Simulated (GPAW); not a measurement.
# Spectral function of monolayer ScHCl

A single sheet of ScHCl, cut from the crystal (space group R3̄m), with relaxed atoms (a = 3.398 Å in the plane). On the left, the states along lines of the zone; on the right, cuts at fixed wave vector, each scaled to its own maximum. Calculated in GPAW with the LDA functional (a plane-wave cutoff of 500 eV and 12 × 12 × 1 k-points). Zero is the Fermi level.

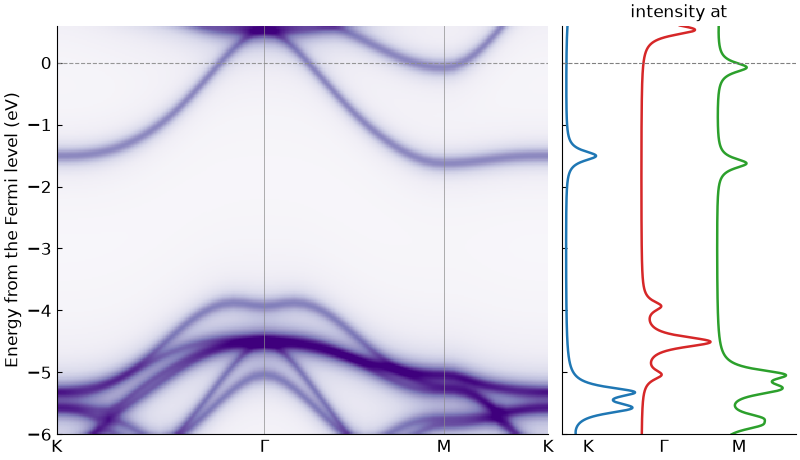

**At which energies does the curve at K peak, counting down from zero?** At −1.50, −5.32 and −5.57 eV.

**Is this a metal or does it have a gap?** Bands cross the Fermi level on this path, so the sheet is a metal in this calculation.

For this picture levels are drawn 200 meV wide (full width at half height), and joined by number between the computed points, so a crossing can look like a narrow gap; dark means much weight. The map holds no matrix elements and no lifetime beyond the drawn width, so a measured spectrum would differ in brightness. Photoemission itself sees only the part below zero. Whether ScHCl takes this crystal structure at room conditions isn't tested here. The run leaves spins out, which could split the bands at the Fermi level. Spin–orbit coupling is left out.

Measured cost: 3.4 min on 4 MPI ranks of Arm Neoverse V1, shared host (GPAW, SCF and bands, LDA, ScHCl, 6 atoms, k-mesh 12×12×1, cutoff 500 eV).
